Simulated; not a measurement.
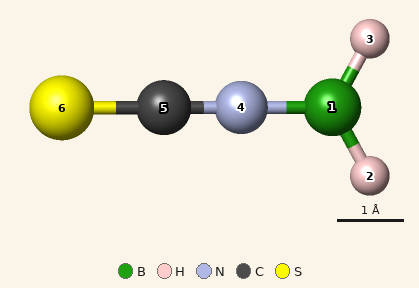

Figure 1. The structure (ball-and-stick view, seen at an oblique angle; atoms are numbered from 1 in the order of the input). Bond lengths as drawn: B–H 1.19 Å, B–N 1.40 Å, C–N 1.19 Å and C–S 1.57 Å.

**CH2BNS: single-point calculation**

The run: single-point calculation of CH2BNS (BH2(NCS)). Method and program: RKS HSE06 (plane-wave form)-D4/def2-TZVP.

The geometry comes from this level: B3LYP-D4/def2-TZVP.

## What the program printed
```
Functional definition: HSE06
  name "HSE06"
  cite "Heyd, Scuseria & Ernzerhof, J. Chem. Phys. 118, 8207 (2003) doi:10.1063/1.1564060"
  cite "Krukau, Vydrov, Izmaylov & Scuseria, J. Chem. Phys. 125, 224106 (2006) doi:10.1063/1.2404663"
  cite "Heyd & Scuseria, J. Chem. Phys. 120, 7274 (2004) doi:10.1063/1.1668634"
  cite "Ernzerhof & Perdew, J. Chem. Phys. 109, 3313 (1998) doi:10.1063/1.476928"
  cite "Perdew, Burke & Ernzerhof, Phys. Rev. Lett. 77, 3865 (1996) doi:10.1103/PhysRevLett.77.3865"
  parent pbe
  parameter a = 0.25
  parameter omega = 0.11/bohr
  # The whole range is PBE's own exchange, as in plane waves. The composition of these papers is wPBEh.
  exchange = pbe_x - a*pbe_x_sr(omega) + a*exact_x_sr(omega)
  correlation = pbe_c
these checks for a lower state are left out or cut short: starts
863 factors; their error is unknown
59 factors; integrals over basis functions are off by at most 9.0e-6 eV
mean field evaluation 1: about -14064.6286 eV, gradient 4.1e-1 eV
mean field evaluation 2: about -14064.6289 eV, gradient 3.8e-4 eV
mean field evaluation 4: about -14064.6610 eV, gradient 6.0e-5 eV
mean field -14064.66103631 eV, -516.8667597149 hartree, gradient 7.0e-5 eV, S^2 0.000000; 0 other end points of the search recorded, 0 dependent functions left out
reference -14064.66107565 eV, -516.8667611603 hartree; 18, 18 occupied and 124, 124 virtual orbitals, 863 factors
Total energy: -14064.74513598 eV, -516.8698503207 hartree
Checks for a lower state left out: starts
```

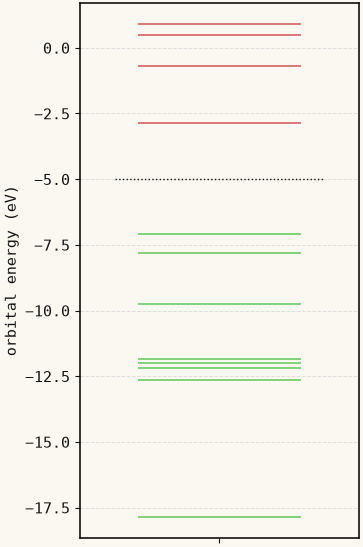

Figure 2. Orbital energies near the frontier; the dotted line parts filled from empty levels, and levels within 0.02 eV of each other stand side by side. Highest filled −7.10 eV, lowest empty −2.87 eV, 4.23 eV apart.

This output came from the following input.

## Input
```yaml
crystal:
  periodic: [false, false, false]
  atoms:
    - {symbol: B, position_ang: [0.584225, 1.010466, 0.001263]}
    - {symbol: H, position_ang: [1.773272, 0.986450, 0.048474]}
    - {symbol: H, position_ang: [-0.028732, 2.029658, -0.044187]}
    - {symbol: N, position_ang: [-0.117571, -0.202169, -0.000774]}
    - {symbol: C, position_ang: [-0.713310, -1.233311, -0.001801]}
    - {symbol: S, position_ang: [-1.497883, -2.591094, -0.002975]}
basis:
  gaussian: {orbitals: def2-TZVP, initial_orbitals: start.molden}
hamiltonian: {xc: hse06, dispersion: d4}
scf: {omitted_lower_state_checks: [starts]}
output: {orbitals: {seedname: orbitals}}
```

Command:
```bash
dft run in.yaml --threads 4 --pin off --events-out ev --progress --plain --max-ram 3916MiB
```

## Key numbers

```csv
quantity,value
outcome,converged
total energy,−14064.7451 eV
mean-field energy,−14064.6611 eV
dispersion energy,−0.0841 eV
SCF solution under orbital rotations,stable
HOMO,−7.10 eV
LUMO,−2.87 eV
hardware,"4 threads of Arm Neoverse V2, 23 GiB of memory available, shared host"
wall time,1 s (CPU time 3.5 s)
peak memory,0.24 GiB
```
